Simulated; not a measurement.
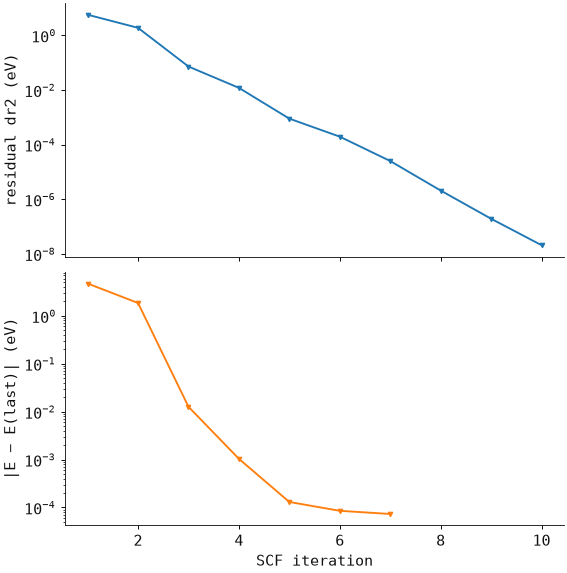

The plot shows the SCF iterations of a calculation: density residual dr2, distance of the Harris–Foulkes energy from its last value. Energy differences below 3 × 10⁻⁶ eV aren't drawn.

Cd2Hg (3 atoms in the cell), run with an electronic-structure code.

```
crystal:
  lattice:
    - [-2.0090239465, 2.0090239465, 4.2908670921]
    - [2.0090239465, -2.0090239465, 4.2908670921]
    - [2.0090239465, 2.0090239465, -4.2908670921]
  atoms:
    - { symbol: Cd, position: [0.33421011, 0.33421011, 0.0] }
    - { symbol: Cd, position: [0.66578989, 0.66578989, 0.0] }
    - { symbol: Hg, position: [0.0, 0.0, 0.0] }
basis:
  ecutwfc: 420
  ecutrho_ratio: 4
kpoints:
  mp_grid: { grid: [10, 10, 10] }
hamiltonian:
  xc: pbe
  hubbard: { sites: [{ species: Cd, l: p, u_eff: -5.0 }] }
scf:
  occupations: { method: gaussian, width: 0.05 }
  max_iter: 50
output:
  forces: true
  stress: true
magnetization:
  noncollinear: true
  spin_orbit: true
```

Run as:
```bash
dft run input.yaml --threads 4 --pin off --max-ram 9216MiB --backend cpu --events-out ev --progress --plain --runs-dir out
```

### Was self-consistency reached?

The run converged; it took 10 iterations. The residual falls at every step. From the first spectrum the program read the system as a metal and chose the Kerker preconditioner.

### What is the residual at the start and at the end?

It starts near 6 and ends near 2 × 10⁻⁸ eV.

### Is anything amiss with this input?

The input holds a fault (an enormous or negative U). The SCF closed all the same, which doesn't make the results meaningful for the real system.

Time and hardware: the run behind this (3 atoms in its input) took 61 s on 4 threads of Arm Neoverse N1, with a peak memory of 1.6 GiB. The host was shared, and the program was a development build.
